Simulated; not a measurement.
# MgO (Fm-3m):Mg_i (8-fold void), thermodynamic levels from a 54-atom cell, part 2 of 2

Aim: at which Fermi levels does Mg_i (8-fold void) in MgO (Fm-3m) change its charge? The model is a cell of 54 host atoms with 1 Mg put in.

Place-levels on r2SCAN runs: charge-transition levels and formation energies with image-charge correction and potential alignment at the atomic sites.

So far. Step 3 (Levels against the band edges, r2SCAN): The host's formation energy from the elements is -2.971 eV per atom; it sets how far the chemical potentials can move.

## (3) Levels against the band edges, r2SCAN (continued)

Charge transition levels, in eV, zero at the valence-band top of the host:

|  | conduction bottom | valence top |
| --- | --- | --- |
| Mg_i (8-fold void) | 5.68 | 0.00 |

```csv
,level,energy (eV)
Mg_i (8-fold void),(+2/+1),5.68
Mg_i (8-fold void),(+1/−1),5.69
```

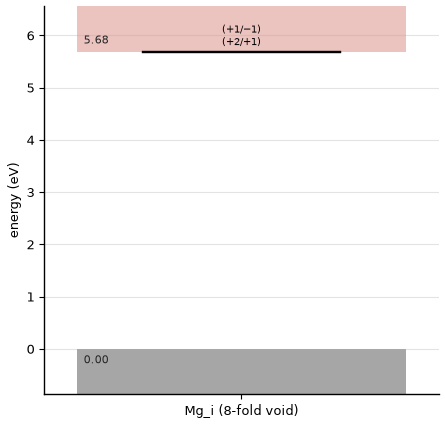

Charge transition levels. Shaded: valence and conduction bands.

## (4) The same at the relaxations' own k-points

The relaxations' own energies give the levels at their sampling, for comparison.

Contents of levels.relax_mesh.yaml:

```yaml
host:
  run: host.relax.run
states: [qm1_M1.relax.run, q0.relax.run, qp1_M1.relax.run, qp2.relax.run]
chemical_potentials:
  Mg:
    energy: -1926.408907
    dataset: "<sha256 of the dataset>"
```

Run with:

```bash
> dft place-levels levels.relax_mesh.yaml -- --threads 4 --pin off --max-ram 7536MiB
```

Output:

```text
(+2/+1) 5.079 eV above the valence edge, 0.586 eV under the conduction edge
(+1/0) 5.490 eV above the valence edge, 0.176 eV under the conduction edge
[...]
formation energy of charge +2: +1.413 eV with the Fermi level at the valence edge
formation energy of charge +1: +6.492 eV with the Fermi level at the valence edge
formation energy of charge 0: +11.982 eV with the Fermi level at the valence edge
formation energy of charge -1: +17.647 eV with the Fermi level at the valence edge
  edges by r2scan, gap 5.666 eV; the host is sampled to repeats of 8.92 Å
[... the lines on each state left out ...]
```

Wall time 0.11 s (4 threads of Arm Neoverse V2, shared host).

Levels between neighbouring charges, in eV above the valence top:

```
                        gap (eV)  (+2/+1)  (+1/0)  (0/−1)
one point at (¼, ¼, ¼)      5.67     5.08    5.49    5.67
  a 2×2×2 shifted mesh      5.68     5.68    5.70    5.68
```

Going from one point at (¼, ¼, ¼) to a 2×2×2 shifted mesh moves the levels that carry no band-filling term by up to 0.60 eV and formation energies against the elements by up to 0.79 eV; band-filling terms, which differ between samplings, are in these energies.

## (5) What a wrong or other choice does

In this try the input is made faulty on purpose, to show what that does.

A choice is tested by changing it alone.

levels.try0.yaml is levels.point.yaml with these lines changed:

```diff
-static_epsilon: 10.09
+static_epsilon: 3.23
```

Run with:

```bash
> dft place-levels levels.try0.yaml -- --threads 4 --pin off --max-ram 7536MiB
```

Output:

```text
(+2/+1) 4.573 eV above the valence edge, 1.112 eV under the conduction edge
[...]
formation energy of charge +2: +2.846 eV with the Fermi level at the valence edge
formation energy of charge +1: +7.419 eV with the Fermi level at the valence edge
formation energy of charge 0: +13.126 eV with the Fermi level at the valence edge
formation energy of charge -1: +18.811 eV with the Fermi level at the valence edge
vertical -1 to 0: no energy, since no alignment is typed
vertical +1 to 0: no energy, since no alignment is typed
vertical +2 to 0: no energy, since no alignment is typed
  edges by r2scan, gap 5.684 eV; the host is sampled to repeats of 17.84 Å
[... the lines on each state left out ...]
```

Wall time 0.37 s (4 threads of Arm Neoverse V2, shared host).

The change: the electronic dielectric constant for relaxed ions.

Levels in eV above the valence top; the changed ones are not the defect's:

```csv
,gap (eV),(+2/+1),(+1/0),(0/−1)
changed,5.68,4.57,5.71,5.68
as set up,5.68,5.68,5.70,5.68
```

The largest shift is 1.11 eV, band-filling terms included.

## (6) Summary of results

| Quantity | Value |
| --- | --- |
| gap of the host | 5.68 eV (r2SCAN) |
| level (plus 2/plus 1) | 5.68 eV above the valence top, at the conduction bottom |
| level (plus 1/0) | 5.70 eV above the valence top, past the conduction bottom, not a change between lowest states (6.17 eV above the valence top without the band-filling term) |
| level (0/minus 1) | 5.68 eV above the valence top, at the conduction bottom, not a change between lowest states (6.35 eV above the valence top without the band-filling term) |
| lowest of the charges placed, just above the valence top (0.02 eV) | +2 |
| lowest of the charges placed, just below the conduction bottom (0.02 eV) | +2 |
| lowest formation energy at mid-gap of the charges run, Mg-rich | 7.05 eV |
| lowest formation energy at mid-gap of the charges run, O-rich | 13.00 eV |
| standing of these levels | doubtful, see below |

**Reading.** Of the charges placed (−1, 0, +1 and +2), +2 is the lowest from 0.02 eV above the valence top to 0.02 eV below the conduction bottom, a gap of 5.68 eV. A neutral run at a charged structure lies 0.40 eV below the neutral state placed. Unless it holds a band carrier, charge 0 isn't at its lowest here, and with that energy the steps would read (+1/0) 5.30 eV and (0/−1) 6.08 eV, which can change which charges are lowest. (+2/+1) lies 0.00 eV from a band edge, less than the doubt on such levels. Charges above +2 were not placed, so these runs say nothing of levels that involve them. States placed: +2 at 0 μB; +1 at 1 μB; 0 at 0 μB; −1 at 1 μB. Other spin states or structures, where not listed, weren't placed. The program finds carriers beyond a band edge of the host and adds a band-filling term at charge −1 (-1.14 eV) and 0 (-0.48 eV); steps to such a charge show no bound level, and a defect level inside a band would be read the same way. Corrections reach 1.8 eV, so the cell is small for these charges and their levels are rough. Going from one point at (¼, ¼, ¼) to a 2×2×2 shifted mesh moves the levels that carry no band-filling term by up to 0.60 eV and formation energies against the elements by up to 0.79 eV; band-filling terms, which differ between samplings, are in these energies. The program doubts the alignment of potentials for at least one state, a sign that the cell is small. Limits: the images are only 8.9 Å apart; r2SCAN makes the gap too small and tends to spread out bound carriers; where a gas molecule sets a chemical potential or the host's formation energy, its binding is uncorrected; force components of up to 0.53 eV/Å remain in a run at the final settings.

Computed beside measured:

| quantity | measured | r2SCAN |
| --- | --- | --- |
| band gap (least gap of the host) (eV) | 7.83 | 5.68 (-2.15 eV) |

Measured values from arxiv:0908.1581 (2009).

How well it matches: The band gap is off by -2.15 eV: a clear miss. Local and semilocal functionals usually give gaps below the measured ones. Zero-point and thermal motion shift the measured gap.

[Logs are printed without paths, hosts, clocks, repeated set-up lines and the standing remarks that a program may print on its own settings, such as how far it seeks lower states.]

[Hosts, paths, dates, database ids (printed as entryN), source tags and the programs' standing remarks are cut or masked in the printed files.]

[Where a table of states has a column of steps, it counts the stored structures, which are thinned; the runs took as many ionic steps or more.]

[A defect's name tells the site on which it was built; relaxed atoms can leave that site.]

[For some hosts the program warned that the k-mesh of the response run may be too coarse for force constants and the static dielectric constant; such warnings are not shown here.]
